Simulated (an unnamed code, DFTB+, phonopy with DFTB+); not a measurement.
## MgTl (Pm-3m): cheap methods against DFT phonons

Wanted: phonons of MgTl (Pm-3m) from tight binding beside DFT, with their cost.

Calculated with the unnamed code; DFT PBEsol, scalar-relativistic, plane waves, PAW (first level).

The database entry behind the starting cell differs from later determinations by our own check (0.1 to 0.3 % short, probably kX units), so it need not match the best structure at ambient conditions.

## Step 1: Starting point

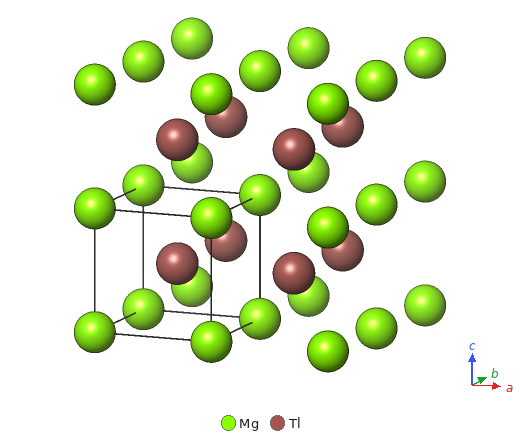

The starting structure, seen slightly off an axis (magnesium green, thallium brown). 2×2×2 cells are drawn. Some periodic images of atoms are drawn too.

## Step 2: A probe with smearing

A cheap run with smearing and empty bands tells whether the crystal has a gap, which sets the smearing width and the k meshes later on.

input.yaml

```yaml
crystal:
  lattice:
    - [3.628, 0.0, 0.0]
    - [0.0, 3.628, 0.0]
    - [0.0, 0.0, 3.628]
  atoms:
    - { symbol: Mg, position: [0.0, 0.0, 0.0] }
    - { symbol: Tl, position: [0.5, 0.5, 0.5] }
kpoints:
  mp_grid: { grid: [6, 6, 6] }
hamiltonian:
  xc: pbesol
scf:
  occupations: { method: gaussian, width: 0.1 }
output:
  forces: true
  stress: true
  eigenvalues: true
```

Started as:

```
dft run input.yaml --threads 2 --pin off --max-ram 5120MiB --backend cpu --events-out ev --progress --plain --runs-dir out
```

Numbers of over 12 decimals in the logs are rounded to 6 here.

The program printed:

```text
Engine: dft, x86_64-unknown-linux-gnu
Pseudopotentials: kind: paw
Pseudopotential: Mg, paw, valence charge 10, recommended cutoff 420 eV (normal), Mg.paw
Pseudopotential: Tl, paw, valence charge 13, recommended cutoff 420 eV (normal), Tl.paw
Functional definition: PBEsol
  exchange = pbesol_x
  correlation = pbesol_c
Crystal: 2 atoms, lattice volume = 47.753 Å³
Basis set: ecut = 420 eV, 925 PW (Γ), exchange–correlation on 50×50×50 points (8 copies of the dense FFT grid, shifted against one another)
Bands: 16, of which v1, the nominal top of the filled ones, is band 12 counted from 1 (11 counted from 0)
Symmetry: 48 space group operations
Space group: Pm-3m (ITA 221), of the structure as read, at distance tolerance 3.6e-5 Å
k-points: 20 of 216
Non-local potential: Mg, projectors of the file, l = 0: 3, l = 1: 2, l = 2: 1
Non-local potential: Tl, projectors of the file, l = 0: 2, l = 1: 2, l = 2: 2, l = 3: 1
[...]
E_ewald      = -1928.426032
  E_core_change = 0.097127  (= ΣΔE_core)
  E_smearing   = -0.001975  (= −TS)
  E_closure    = -0.000000  (closes the sum)
  Σ components = -13207.909139   (vs F -13207.909139, Δ=0.00e0)
--- Forces (eV/Å), atoms counted from 1 ---
  atom   1  Mg     0.00000000    -0.00000000    -0.00000000
  atom   2  Tl     0.00000000    -0.00000000     0.00000000
  max |Σ_I F_I| component: 3.47e-29 eV/Å
--- Stress (GPa, compression-positive) ---
        0.134410       0.000000       0.000000
        0.000000       0.134410       0.000000
        0.000000       0.000000       0.134410
  P = ⅓ Tr σ = 0.1344 GPa (1.344 kbar)
--- Band table (eV; the first three rows and the last of 20) ---
  k-point 0: bands = [... 8 lower, -2.1562, -0.3773, 11.6877, 11.6877, 11.6877, 12.7430, 14.5338, 14.5338]
  k-point 1: bands = [... 8 lower, -2.1526, -0.0497, 8.9096, 12.0538, 12.0538, 13.6045, 14.6762, 17.1907]
  k-point 2: bands = [... 8 lower, -2.1455, 0.9151, 5.9740, 13.0450, 13.0450, 14.4140, 15.0440, 17.7863]
  k-point 19: bands = [... 8 lower, -1.9523, 5.6098, 8.9585, 8.9585, 8.9585, 11.3416, 11.3416, 11.3416]
[key lines of the parts left out:]
SCF converged after 6 iterations
Free energy (F): -13207.909139 eV
Fermi energy:    9.233594 eV
```

The job ended after 1.7 s (2 threads of Intel Xeon Platinum 8488C (Sapphire Rapids), shared host; peak memory 0.34 GiB).

Numbers from this step:

```yaml
pressure: 0.1344 GPa
volume_per_atom: 23.88 Å³
gap_on_the_k_mesh: 0 eV
```

No gap opens on this mesh, so smearing is kept; the start stands at 0.13 GPa.

## Step 3: Relaxing the cell and atoms

Harmonic phonons need atoms free of forces, and the cell at zero pressure is wanted, so the reference level first brings cell and atoms to rest.

input.yaml, the sections that differ from step 2:

```yaml
kpoints:
  mp_grid: { grid: [10, 10, 10] }
relax:
  adjacent_minimum: "off"
  f_tol: 0.005
  max_steps: 80
  cell: { stress_tol: 0.05 }
# crystal, hamiltonian, scf, output: as in step 2
```

The program printed:

```text
[...]
Crystal: 2 atoms, lattice volume = 47.753 Å³
Basis set: ecut = 420 eV, 925 PW (Γ), exchange–correlation on 50×50×50 points (8 copies of the dense FFT grid, shifted against one another)
Bands: 16, of which v1, the nominal top of the filled ones, is band 12 counted from 1 (11 counted from 0)
Symmetry: 48 space group operations
[...]
k-points: 56 of 1000
[...]
SCF iter   1: F=—  HF=-13207.908898 eV  |F-HF|=—  |Δ(HF+E_count)|=         —  Δρ=3.35e-3  dr2=8.10e-3  ethr=1.77e-3  ⟨swp⟩=5.3  Hψ=4440  notcnv=0
[...]
SCF iter   6: F=-13207.904282 eV  HF=-13207.904282 eV  |F-HF|=7.59e-9  |Δ(HF+E_count)|=   1.59e-8  Δρ=4.25e-6  dr2=1.01e-8  ethr=4.35e-10  ⟨swp⟩=6.2  Hψ=3884  notcnv=0
SCF 1 converged in 6 iterations: F = -13207.904282 eV  dr2 = 1.01e-8
[...]
relax step   1: F+E_penalty+E_count = -13207.90428164 eV  Δ(F+E_penalty+E_count) = +0.000e0 eV  max|allowed force component| = 8.152e-29 eV/Å  Δτ_max = 0.0000 Å  P = -0.291 GPa  Ω = 47.753 Å³  (6 SCF iters, dr2 threshold 1.00e-7 eV, accepted)
[...]
relax step   2: F+E_penalty+E_count = -13207.90465924 eV  Δ(F+E_penalty+E_count) = -3.776e-4 eV  max|allowed force component| = 5.325e-30 eV/Å  Δτ_max = 0.0000 Å  P = -0.036 GPa  Ω = 47.439 Å³  energy of the carried Pulay correction = +5.549e-5 eV  (4 SCF iters, dr2 threshold 2.00e-7 eV, accepted)
[...]
relax step   3: F+E_penalty+E_count = -13207.90460497 eV  Δ(F+E_penalty+E_count) = +5.427e-5 eV  max|allowed force component| = 6.903e-30 eV/Å  Δτ_max = 0.0000 Å  P = -0.036 GPa  Ω = 47.439 Å³  stress off target by 3.60e-2 GPa  SCF on the basis re-selected at this cell (its energy is not comparable with the rows above)  (5 SCF iters)
basis re-selected at this cell: Δ(F+E_penalty+E_count) = +5.427e-5 eV, ΔP = +0.000 GPa vs the last step (what re-selecting the basis moved, of the pressure what is left beyond the Pulay correction that the steps carried, after the strain that the cell walked since its last selection, with what the two solves' SCF thresholds leave and, on support functions, any second-order correction that the steps lacked; it is no m [...]
SCF converged after 5 iterations
Free energy (F): -13207.904605 eV
[...]
Internal energy: -13207.900111 eV  (E = F + TS)
E sigma→0 (E₀):  -13207.902358 eV
Entropy (-TS):   -0.004494 eV (-2.247 meV/atom)
Fermi energy:    9.325740 eV
[...]
--- Stress (GPa, compression-positive) ---
       -0.035985      -0.000000      -0.000000
       -0.000000      -0.035985      -0.000000
       -0.000000      -0.000000      -0.035985
  P = ⅓ Tr σ = -0.0360 GPa (-0.360 kbar)
--- Band table (eV; the first three rows and the last of 56) ---
  k-point 0: bands = [... 8 lower, -2.0758, -0.3331, 11.7789, 11.7789, 11.7789, 12.8798, 14.6282, 14.6282]
  k-point 1: bands = [... 8 lower, -2.0744, -0.2149, 10.2977, 11.9133, 11.9133, 13.4648, 14.6797, 15.7913]
  k-point 2: bands = [... 8 lower, -2.0707, 0.1427, 8.3585, 12.3042, 12.3042, 13.8627, 14.8284, 18.1314]
  k-point 55: bands = [... 8 lower, -1.8676, 5.7166, 9.0337, 9.0337, 9.0337, 11.4309, 11.4309, 11.4309]
--- Relaxed structure (2 steps of the walk, 2 accepted, 1 SCFs on fresh bases) ---
  F+E_penalty+E_count = -13207.90460497 eV   max|allowed force component| = 6.903e-30 eV/Å   (the final SCF, on the basis selected at the relaxed cell)
  cell:  # Å, volume = 47.4392 Å³
    - [3.620032, 0, 0]
    - [0, 3.620032, 0.0]
    - [0, 0.0, 3.620032]
  atoms:
    - { symbol: Mg, position: [0, 0, 0] }
    - { symbol: Tl, position: [0.5, 0.5, 0.5] }
```

Run time: 3 s. Hardware: 2 threads; peak memory 0.4 GiB; 5.6 s of CPU time.

Relaxation path:

```
step  energy less that of the first step (eV)  largest force component (eV/Å)  pressure (GPa)  volume (Å³)
   1                                   0.0000                          0.0000           -0.29        47.75
   2                                  -0.0004                          0.0000           -0.04        47.44
  3*                                  -0.0003                          0.0000           -0.04        47.44
```

Relaxation steps marked * repeat the geometry before them on a plane-wave basis chosen anew for their cell, so energy and pressure can jump there.

Forces are held to the 48 operations that the run works with; a distortion that breaks them can't arise in this run.

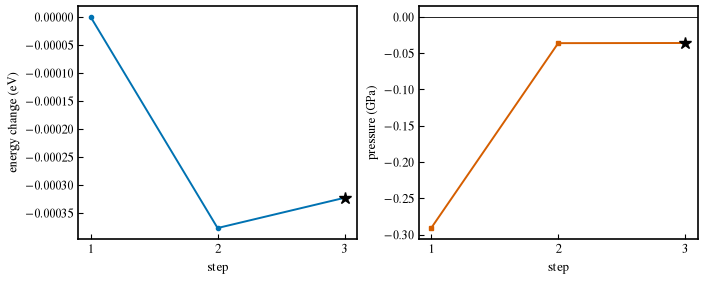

Energy and pressure along the relaxation. Stars mark steps on a basis chosen anew.

```
conventional cell, symmetrised  before  after  change
                         a (Å)   3.628  3.620  -0.2 %
                         b (Å)   3.628  3.620  -0.2 %
                         c (Å)   3.628  3.620  -0.2 %
              volume (Å³/atom)   23.88  23.72  -0.7 %
```

Final coordinates:

```
Mg Tl
1.0
     3.62003    0.00000    0.00000
     0.00000    3.62003    0.00000
     0.00000    0.00000    3.62003
Mg Tl
1 1
Direct
  0.00000 0.00000 0.00000
  0.50000 0.50000 0.50000
```

Worked out from the results:

| Property | Result |
| --- | --- |
| pressure | -0.03598 GPa |
| volume per atom | 23.72 Å³ |

## Step 4: Tight relaxation

Linear response wants forces and stress near zero, so the relaxation is tightened. Mesh or smearing change with it, which can move the cell a little.

input.yaml

```yaml
crystal:
  lattice:
    - [3.6200323547, 0.0, 0.0]
    - [0.0, 3.6200323547, 0.0]
    - [0.0, 0.0, 3.6200323547]
  atoms:
    - { symbol: Mg, position: [0.0, 0.0, 0.0] }
    - { symbol: Tl, position: [0.5, 0.5, 0.5] }
kpoints:
  mp_grid: { grid: [12, 12, 12] }
hamiltonian:
  xc: pbesol
scf:
  occupations: { method: methfessel_paxton, width: 0.15 }
output:
  forces: true
  stress: true
  eigenvalues: true
relax:
  adjacent_minimum: "off"
  f_tol: 0.001
  max_steps: 60
  cell: { stress_tol: 0.01 }
```

The program printed:

```text
[...]
Crystal: 2 atoms, lattice volume = 47.439 Å³
Basis set: ecut = 420 eV, 925 PW (Γ), exchange–correlation on 50×50×50 points (8 copies of the dense FFT grid, shifted against one another)
Bands: 16, of which v1, the nominal top of the filled ones, is band 12 counted from 1 (11 counted from 0)
Symmetry: 48 space group operations
[...]
k-points: 84 of 1728
[...]
SCF iter   1: F=—  HF=-13207.902029 eV  |F-HF|=—  |Δ(HF+E_count)|=         —  Δρ=3.33e-3  dr2=7.55e-3  ethr=1.77e-3  ⟨swp⟩=5.2  Hψ=6536  notcnv=0
[...]
SCF iter   5: F=-13207.897609 eV  HF=-13207.897609 eV  |F-HF|=5.10e-8  |Δ(HF+E_count)|=   3.28e-7  S|Δr|=    0.00e0  Δρ=1.03e-5  dr2=7.82e-8  ethr=4.35e-10  ⟨swp⟩=7.2  Hψ=6108  notcnv=0
SCF 1 converged in 5 iterations: F = -13207.897609 eV  dr2 = 7.82e-8
[...]
relax step   1: F+E_penalty+E_count = -13207.89760859 eV  Δ(F+E_penalty+E_count) = +0.000e0 eV  max|allowed force component| = 1.694e-29 eV/Å  Δτ_max = 0.0000 Å  P = +0.090 GPa  Ω = 47.439 Å³  (5 SCF iters, dr2 threshold 1.00e-7 eV, accepted)
[...]
relax step   2: F+E_penalty+E_count = -13207.89762149 eV  Δ(F+E_penalty+E_count) = -1.290e-5 eV  max|allowed force component| = 8.546e-30 eV/Å  Δτ_max = 0.0000 Å  P = +0.010 GPa  Ω = 47.536 Å³  energy of the carried Pulay correction = -1.713e-5 eV  (4 SCF iters, dr2 threshold 2.01e-8 eV, accepted)
[...]
relax step   3: F+E_penalty+E_count = -13207.89763612 eV  Δ(F+E_penalty+E_count) = -1.463e-5 eV  max|allowed force component| = 8.587e-30 eV/Å  Δτ_max = 0.0000 Å  P = +0.010 GPa  Ω = 47.536 Å³  stress off target by 9.73e-3 GPa  SCF on the basis re-selected at this cell (its energy is not comparable with the rows above)  (6 SCF iters)
basis re-selected at this cell: Δ(F+E_penalty+E_count) = -1.463e-5 eV, ΔP = -0.000 GPa vs the last step (what re-selecting the basis moved, of the pressure what is left beyond the Pulay correction that the steps carried, after the strain that the cell walked since its last selection, with what the two solves' SCF thresholds leave and, on support functions, any second-order correction that the steps lacked; it is no m [...]
SCF converged after 6 iterations
Stability not checked: this state was not tested for a lower state beside it, because cold or Methfessel-Paxton smearing, or corrected tetrahedra, fill the levels in a way that the test cannot read (fill_not_monotonic; see scf.lower_state_search)
Free energy (F): -13207.897636 eV
[...]
Internal energy: -13207.899026 eV  (E = F + TS)
E sigma→0 (E₀):  -13207.897984 eV
Entropy (-TS):   0.001390 eV (0.695 meV/atom)
Fermi energy:    9.303213 eV
[...]
--- Stress (GPa, compression-positive) ---
        0.009727      -0.000000       0.000000
       -0.000000       0.009727       0.000000
        0.000000       0.000000       0.009727
  P = ⅓ Tr σ = 0.0097 GPa (0.097 kbar)
--- Band table (eV; the first three rows and the last of 84) ---
  k-point 0: bands = [... 8 lower, -2.1008, -0.3467, 11.7507, 11.7507, 11.7507, 12.8376, 14.5992, 14.5992]
  k-point 1: bands = [... 8 lower, -2.0999, -0.2648, 10.5913, 11.8441, 11.8441, 13.3447, 14.6351, 15.4369]
  k-point 2: bands = [... 8 lower, -2.0972, -0.0175, 8.9689, 12.1184, 12.1184, 13.6910, 14.7404, 17.2686]
  k-point 83: bands = [... 8 lower, -1.8939, 5.6837, 9.0106, 9.0106, 9.0106, 11.4034, 11.4034, 11.4034]
--- Relaxed structure (2 steps of the walk, 2 accepted, 1 SCFs on fresh bases) ---
[...]
cell:  # Å, volume = 47.5355 Å³
    - [3.622481, 0, 0]
    - [0, 3.622481, 0]
    - [0, 0, 3.622481]
  atoms:
    - { symbol: Mg, position: [0, 0, 0] }
    - { symbol: Tl, position: [0.5, 0.5, 0.5] }
```

Elapsed: 4.3 s, on 2 threads; peak memory 0.43 GiB.

Little changed from the start: no atom moved by 0.005 Å and no cell edge by 0.1 %.

Worked out from the results:

```yaml
pressure: 0.009727 GPa
volume_per_atom: 23.77 Å³
```

The pressure is down to 0.010 GPa, small enough for phonons.

## Step 5: Reference phonons by linear response

Linear response needs no supercell and no finite shift, so it serves as the reference.

input.yaml

```yaml
crystal:
  lattice:
    - [3.6224806186, 0.0, 0.0]
    - [0.0, 3.6224806186, 0.0]
    - [0.0, 0.0, 3.6224806186]
  atoms:
    - { symbol: Mg, position: [0.0, 0.0, 0.0] }
    - { symbol: Tl, position: [0.5, 0.5, 0.5] }
kpoints:
  mp_grid: { grid: [12, 12, 12] }
hamiltonian:
  xc: pbesol
scf:
  occupations: { method: methfessel_paxton, width: 0.15 }
output:
  eigenvalues: true
phonons:
  method: dfpt
  qmesh: [3, 3, 3]
  temperatures: { t_max: 1000, t_step: 50 }
  qpath:
    path:
      - [[0.0, 0.0, 0.0], [0.0, 0.5, 0.0], [0.5, 0.5, 0.0], [0.0, 0.0, 0.0], [0.5, 0.5, 0.5], [0.0, 0.5, 0.0]]
      - [[0.5, 0.5, 0.5], [0.5, 0.5, 0.0]]
    npoints: 12
```

The program printed:

```text
[...]
Crystal: 2 atoms, lattice volume = 47.536 Å³
Basis set: ecut = 420 eV, 925 PW (Γ), exchange–correlation on 50×50×50 points (8 copies of the dense FFT grid, shifted against one another)
Bands: 16, of which v1, the nominal top of the filled ones, is band 12 counted from 1 (11 counted from 0)
Symmetry: 48 space group operations
k-points: 84 of 1728
[...]
SCF iter   1: F=—  HF=-13207.902033 eV  |F-HF|=—  |Δ(HF+E_count)|=         —  Δρ=3.33e-3  dr2=7.53e-3  ethr=1.77e-3  ⟨swp⟩=5.2  Hψ=6540  notcnv=0
[...]
SCF iter   7: F=-13207.897636 eV  HF=-13207.897636 eV  |F-HF|=3.64e-12  |Δ(HF+E_count)|=  7.64e-11  S|Δr|=    0.00e0  Δρ=1.78e-7  dr2=7.68e-12  ethr=1.00e-12  ⟨swp⟩=6.3  Hψ=6851  notcnv=0
SCF 1 converged in 7 iterations: F = -13207.897636 eV  dr2 = 7.68e-12
[...]
phonons: the bands overlap, so this run is a metal and interpolates without the dipole-dipole term. If the crystal is really an insulator or semiconductor, its LO-TO splitting is missing
NSCF: frozen V_eff on 84 k-points
WARN: eigensolver did not converge in 4 slots of this pass, the one above among them; of largest residual over every band (k=53): 1 band(s) unlocked (lowest unlocked band 15, counted from 0; max residual 1.87e-4 eV among the unlocked bands, 1.87e-4 eV over every band); of lowest unlocked band (k=3): band 15
[...]
DFPT response loops at q = (0, 0, 0) (fractional): preconditioner auto → Kerker (q_TF=auto, 2.417 Å⁻¹) (partly filled bands, converged f_vac=0.000); β = 1.00, the filter's whole step (`scf.mixing.beta` (0.50) is not read by the response loops under this deck's `scf.mixing.preconditioner`; to damp them name `kerker` or `kerker_dos`, under which they read `scf.mixing.beta`, and type it under 1.00, their step now; both keys bind the ground state too); Broyden in place of MSR1
[...]
SCF converged after 7 iterations
[...]
Free energy (F): -13207.897636 eV
[...]
Internal energy: -13207.899026 eV  (E = F + TS)
E sigma→0 (E₀):  -13207.897984 eV
Entropy (-TS):   0.001390 eV (0.695 meV/atom)
Fermi energy:    9.303214 eV
[...]
--- Band table (eV; the first three rows and the last of 84) ---
  k-point 0: bands = [... 8 lower, -2.1008, -0.3467, 11.7507, 11.7507, 11.7507, 12.8376, 14.5992, 14.5992]
  k-point 1: bands = [... 8 lower, -2.0999, -0.2648, 10.5913, 11.8441, 11.8441, 13.3447, 14.6351, 15.4369]
  k-point 2: bands = [... 8 lower, -2.0972, -0.0175, 8.9689, 12.1184, 12.1184, 13.6910, 14.7404, 17.2686]
  k-point 83: bands = [... 8 lower, -1.8939, 5.6837, 9.0106, 9.0106, 9.0106, 11.4034, 11.4034, 11.4034]
--- Phonons (Γ-DFPT): 2 representative perturbations + reference (Σ response iterations 6) ---
  ASR residual: 3.175e-5 → 0.000e0 eV/Å²; symmetrization residual: 3.628e-6 eV/Å²
  ASR residual per site (eV/Å²): 2.40e-5 3.17e-5
  Γ frequencies (cm⁻¹): 0.00 0.00 0.00 148.94 148.94 148.94
--- Phonons (arbitrary-q DFPT): 4 irreducible q on the 3×3×3 mesh ---
  q = [0.0000, 0.0000, 0.0000] (star 1, of the zone-centre solve; hermiticity 4.09e-6, symmetrization 5.34e-12): -0.00 -0.00 0.00 148.94 148.94 148.94
  q = [0.0000, 0.0000, 0.3333] (star 6, 4 solved perturbations in 1848 linear systems a pass and spin channel, the states on 588 of 1728 k-point pairs; hermiticity 3.38e-6, symmetrization 3.14e-11): 37.10 37.10 64.96 134.82 134.82 161.37
[...]
q = [0.3333, 0.3333, 0.3333] (star 8, 2 solved perturbations on 936 of 1728 k-point pairs; hermiticity 1.90e-6, symmetrization 3.76e-12): 50.35 55.80 55.80 153.41 153.41 166.86
  sum rule: each row above includes the acoustic sum rule's correction from the zone centre's row sums; it moved no ω² by more than (0.52 cm⁻¹)²
  mesh force constants: q→R imaginary residual 1.86e-16; ASR residual 3.175e-5 → 0.000e0 eV/Å²; symmetrization residual 1.998e-15 eV/Å²
  interpolated dispersion: 74 rows × 6 modes
  density of states and harmonic sums: on the 18×18×18 q-mesh, interpolated from the force constants of a 3×3×3 supercell (no non-analytic term)
  largest difference from the sums on the solved wave vectors: F 3.80e-2 eV, S 4.74e-5 and C_V 9.35e-6 eV/K
  zero-point energy: 0.036934 eV/cell   skipped modes (ω ≤ 0): 4, of them read as no rigid motion or as one in doubt: 1 (2.058e-3 modes/cell left out, lowest -1.53 cm⁻¹)   left out of the sums: 4.29e-4 of the cell's modes: C_V's classical limit lies that fraction below 3 k_B per atom; for a crystal, a wire or a layer, F and S can be off by more, and a phonons.interpolated_qmesh denser along its periods is the remedy for the sampling
```

The job ended after 2.6 min (2 threads; peak memory 1.8 GiB; 5.1 min of CPU time).

Worked out from the results:

```
sum-rule residual before enforcement                               : 3.17e-5 eV/Å²
lowest frequency on the path                                       : -1.310 cm⁻¹
share of modes beyond 3i cm⁻¹ on the dense interpolated mesh       : 0
mean frequency                                                     : 99.4 cm⁻¹
Debye temperature (second moment)                                  : 211 K
logarithmic mean frequency                                         : 81.3 cm⁻¹
highest optical zone-centre mode (no LO-TO term)                   : 148.9 cm⁻¹
lowest optical zone-centre mode                                    : 148.9 cm⁻¹
lowest mode on the q mesh (acoustic ones at the zone centre apart) : 25.43 cm⁻¹
zero-point energy per atom                                         : 18.47 meV
heat capacity at 300 K                                             : 24.33 J/(mol atoms K)
vibrational entropy at 300 K                                       : 48.73 J/(mol atoms K)
```

Frequencies (cm⁻¹) at each irreducible wavevector; negative means imaginary. Frequencies by wavevector:

```
       q (fractions)  star  mode 1  mode 2  mode 3  mode 4  mode 5  mode 6
               0 0 0     1       0       0       0   148.9   148.9   148.9
          0 0 0.3333     6    37.1    37.1   64.96   134.8   134.8   161.4
     0 0.3333 0.3333    12   25.43   48.87   55.49   136.1   157.9   168.1
0.3333 0.3333 0.3333     8   50.35    55.8    55.8   153.4   153.4   166.9
```

No LO-TO term; unit eigenvectors of the mass-weighted matrix. The modes at Γ (shares of kinetic energy by element, %):

```
mode  frequency (cm⁻¹)  symmetry  Mg %  Tl %
   1               0.0       T1u    11    89
   2               0.0       T1u    11    89
   3               0.0       T1u    11    89
   4             148.9       T1u    89    11
   5             148.9       T1u    89    11
   6             148.9       T1u    89    11
```

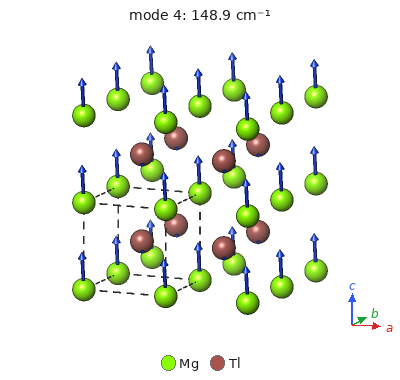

Displacement patterns of mode 4 at Γ; arrows are exaggerated. 2×2×2 cells are drawn. Some periodic images of atoms are drawn too.

The lowest mode on the 3×3×3 mesh, acoustic ones at Γ apart, lies at 25 cm⁻¹.

(Continued in part 2 of 3.)

[Host names and launcher messages were left out of these logs when they were recorded.]

[Logs are printed without paths, hosts, clocks, repeated set-up lines and the standing remarks that a program may print on its own settings, such as how far it seeks lower states.]

[Hosts, paths, dates, database ids (printed as entryN), source tags and the programs' standing remarks are cut or masked in the printed files.]
